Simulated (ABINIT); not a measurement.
# The band structure of CaC₂

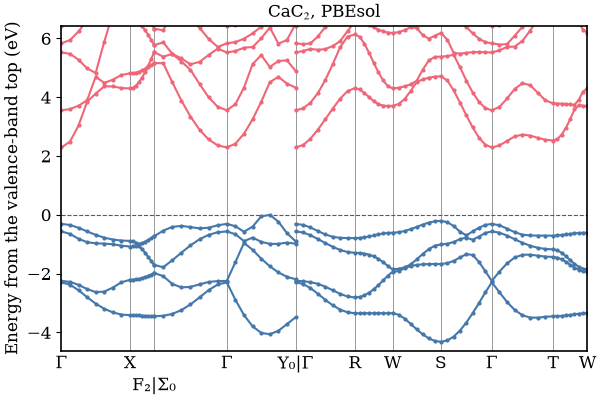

CaC₂, orthorhombic, space group Immm (No. 71), a = 3.790 Å, b = 4.887 Å and c = 5.360 Å. The bands below were calculated in ABINIT with the PBEsol functional (a plane-wave cutoff of 1007 eV). Dots are the computed points. Zero is the top of the valence band.

Along this path the valence-band top lies between Y₀ and Γ (about 38 % of the way from Y₀) and the conduction-band bottom at Γ. The gap between them is 2.29 eV and indirect; the smallest vertical gap is 2.60 eV, at Γ. The top valence bands (4 of them) reach down to −4.3 eV. Gaps from PBEsol tend to fall short of measured ones, often by a third or more. The run says nothing on whether this crystal structure is the stable one.

| point | highest filled (eV) | lowest empty (eV) | difference (eV) |
| --- | --- | --- | --- |
| Γ | −0.31 | 2.29 | 2.60 |
| X | −0.89 | 4.30 | 5.19 |
| F₂ | −0.73 | 5.17 | 5.89 |
| Σ₀ | −0.73 | 5.17 | 5.89 |
| Y₀ | −0.90 | 4.33 | 5.23 |
| R | −0.79 | 4.31 | 5.10 |
| W | −0.61 | 3.71 | 4.32 |
| S | −0.20 | 4.71 | 4.91 |
| T | −0.71 | 2.53 | 3.24 |

Wall times in the study that this comes from, which may hold more runs than are used here (ABINIT, PBEsol, CaC2, 3 atoms, cutoff 37 Ha), all on 4 MPI ranks of Arm Neoverse V1, shared host:

| run | k-mesh | wall time |
| --- | --- | --- |
| SCF | 6×6×6 | 29 s |
| bands | – | 39 s |

Each time is that of one step. Some steps read the files of earlier runs, which need not all be listed here.
